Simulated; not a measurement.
# WS₂: electron bands by PBEsol and PBEsol+U

Tungstenite (WS₂) in the hexagonal space group P6₃/mmc, a = 3.180 Å and c = 12.500 Å. The same cell and path were run with PBEsol and PBEsol+U. Each set has its zero at its own valence-band top.

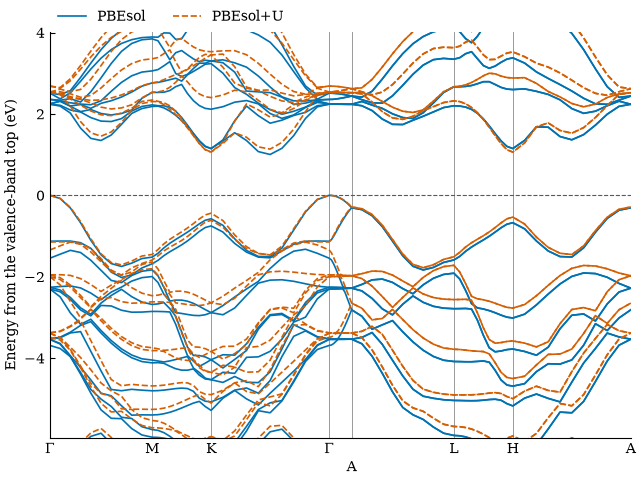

```
functional  gap on the path (eV)  smallest vertical gap (eV)  valence top                               conduction bottom
    PBEsol                  1.00                        1.72            Γ  between Γ and K (about 50 % of the way from Γ)
  PBEsol+U                  1.06                        1.50            Γ                                         K and H
```

PBEsol+U gives the widest gap on this path, 1.06 eV, and PBEsol the narrowest, 1.00 eV: 0.06 eV apart. The place of a band edge changes with the functional, as the table shows. The run leaves out spin–orbit coupling, which for W splits and shifts bands noticeably.

Unless a measurement is named, the values are calculated.

Run times and hardware (SCF, bands and DOS, WS2, 6 atoms, k-mesh 12×12×2, cutoff 420 eV, dense mesh 18×18×4), all on 2 threads of Arm Neoverse V2, shared host:

| level | wall time |
| --- | --- |
| PBEsol | 18 s |
| PBEsol+U | 21 s |
